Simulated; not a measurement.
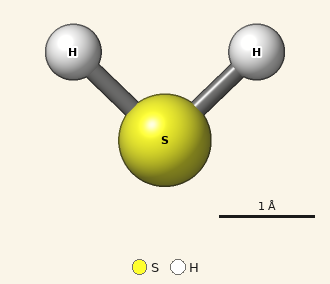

*The structure (ball-and-stick view, seen at a tilt).*

Bond lengths as drawn: H–S 1.34 Å.

Single-point calculation of H2S

System: H2S.
Method: RHF-CCSD(T), frozen core/def2-TZVPPD.

The input adds 4 ghost centres (basis functions without nuclei or electrons, not drawn) at the places of a partner molecule, so the energy is that in the basis of the pair. The geometry: rigid move from PBE0-D4/def2-TZVP.

### Input file
```yaml
crystal:
  periodic: [false, false, false]
  atoms:
    - {symbol: S, position_ang: [0.051020, -0.096088, -2.444191]}
    - {symbol: H, position_ang: [-0.021643, 0.637910, -1.322823]}
    - {symbol: H, position_ang: [0.022457, -1.243453, -1.750074]}
basis:
  gaussian:
    orbitals: "def2-TZVPPD.json"
    ghost_atoms:
      - {symbol: Sb, position_ang: [-0.031375, 0.506613, 4.362988]}
      - {symbol: H, position_ang: [1.321655, 0.067705, 3.417669]}
      - {symbol: H, position_ang: [-0.383497, 1.811479, 3.316208]}
      - {symbol: H, position_ang: [-1.043744, -0.534197, 3.462843]}
correlation: {method: ccsd_t}
```

Run on 2 threads of Arm Neoverse V2, 23 GiB of memory available, shared host.

Launched with:
```bash
dft run in.yaml --threads 2 --pin off --events-out ev --progress --plain --max-ram 5222MiB
```

### The program's output
```
Functional definition: HF
  name "HF"
  cite "Fock, Z. Phys. 61, 126 (1930) doi:10.1007/BF01340294"
  parent pbe
  exchange = exact_x
  correlation = 0
1084 factors; integrals over basis functions are off by at most 8.6e-4 eV
mean field evaluation 1: about -10848.8356 eV, gradient 1.1e1 eV
mean field evaluation 2: about -10848.8360 eV, gradient 1.1e1 eV
mean field evaluation 4: about -10849.3947 eV, gradient 1.5e0 eV
mean field evaluation 8: about -10849.4095 eV, gradient 2.7e-5 eV
mean field evaluation 16: about -10849.4084 eV, gradient 3.7e-1 eV
mean field -10849.40947373 eV, -398.7084441657 hartree, gradient 4.1e-6 eV, S^2 0.000000; 0 other end points of the search recorded, 0 dependent functions left out
5 core orbitals not correlated: weight in the atoms' cores, before any rotation towards them, 1.000 or more for the frozen orbitals, at most 0.000 for the correlated occupied ones
reference -10849.40947373 eV, -398.7084441657 hartree; 4, 4 occupied and 183, 183 virtual orbitals, 1084 factors
second order -5.23691137 eV of doubles, -0.00000000 eV of singles
cycle   1  -5.71467194 eV  change   -4.8e-1 eV  update   4.9e-2
cycle   2  -5.88552870 eV  change   -1.7e-1 eV  update   1.6e-2
cycle   3  -5.89553735 eV  change   -1.0e-2 eV  update   4.1e-3
cycle   4  -5.89452340 eV  change    1.0e-3 eV  update   1.2e-3
cycle   5  -5.89409650 eV  change    4.3e-4 eV  update   2.8e-4
cycle   6  -5.89404777 eV  change    4.9e-5 eV  update   9.4e-5
cycle   7  -5.89405529 eV  change   -7.5e-6 eV  update   2.7e-5
cycle   8  -5.89405294 eV  change    2.4e-6 eV  update   9.1e-6
```

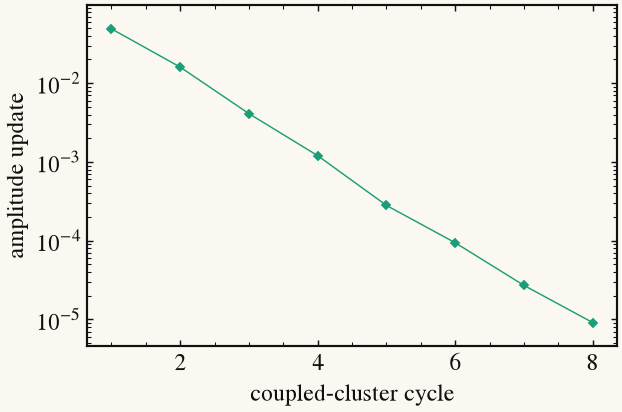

*Convergence of the coupled-cluster equations: amplitude update against the coupled-cluster cycle.*

The residual falls at every step.

```
perturbative correction -0.22682218 eV, -0.0083355614 hartree
Total energy: -10855.53034885 eV, -398.9333821774 hartree
```

### Summary

| quantity | value |
| --- | --- |
| outcome | converged |
| total energy | −10855.5303 eV |
| mean-field energy | −10849.4095 eV |
| CCSD correlation | −5.8941 eV |
| (T) correction | −0.2268 eV |
| T1 diagnostic | 0.010 |
| SCF solution under orbital rotations | stable |
| wall time | 9.5 s (CPU time 18 s) |
| peak memory | 1.9 GiB |
